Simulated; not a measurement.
## HfS2 (P-3m1): energy less the reference against strain, fitted and tested on a withheld row

System: HfS2 (P-3m1), 2 S and 1 Hf in the cell. From the study “HfS2 (P-3m1): modes against biaxial strain in the (0001) plane, that of a and b”.

Method: DFT PBE+D3(BJ), scalar-relativistic, plane waves, PAW; PAW set soft_1. Settings shared by all rows: cutoff 420 eV. Spin-orbit coupling is left out, which can matter for the heavy elements here. Only the zone centre was solved, so an instability at another wavevector cannot show here.

Stress is positive in compression; energies are extrapolated to zero smearing, and E0 is that at rest; the axis is the normal of the plane; the edges not held and the atoms are relaxed in each cell.

The table, with one value held back:

```csv
strain (%),energy less the reference (meV/atom)
-4,?
-3,21.66
-2,9.42
-1,2.31
0,0.00
1,2.21
2,8.66
3,19.09
4,33.23
```

Q: What energy less the reference should the row at strain = -4 % hold? Fit a suitable law to the other rows.

**Law.** Counted from rest, the energy starts with the square of the strain, and a cubic term holds the first anharmonic part. In symbols, E = c2 x² + c3 x³, x in %, with energy less the reference in meV/atom.

**Fit.** Least squares on 7 rows gives c2 = 2.2643 and c3 = -0.047058.

```csv
strain (%),computed,fit,computed − fit
-3,21.66,21.649,0.011
-2,9.42,9.434,-0.014
-1,2.31,2.311,-0.001
1,2.21,2.217,-0.007
2,8.66,8.681,-0.021
3,19.09,19.108,-0.018
4,33.23,33.217,0.013
```

The cubic term is negative, so stretching costs less than compression of the same size.

**Prediction.** At strain = -4 % the law predicts 39.241 meV/atom. The computed value is 39.33 meV/atom, 0.089 above the prediction. The row lies beyond the fitted rows, so this is an extrapolation. The miss is 6.6 times the rms residual of the fit, 0.014.

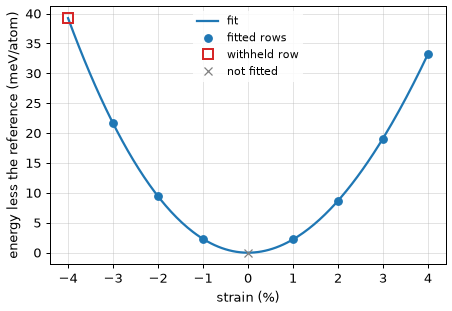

The rows, the fitted law and the withheld row.

Measured cost of this study's runs, whether or not they are used above (PBE+D3(BJ), HfS2, 3 atoms, cutoff 420 eV), all on 4 threads of Arm Neoverse V2, shared host:

| run | k-mesh | runs | wall time |
| --- | --- | --- | --- |
| cell relaxation | 9×9×6 | 1 | 12 s |
| cell relaxation | 12×12×8 | 9 | 10 to 14 s each |
| DFPT phonons | 12×12×8 | 9 | 2 to 2.7 min each |

[Logs are printed without paths, hosts, clocks, repeated set-up lines and the standing remarks that a program may print on its own settings, such as how far it seeks lower states.]

[Hosts, paths, dates, database ids (printed as entryN), source tags and the programs' standing remarks are cut or masked in the printed files.]
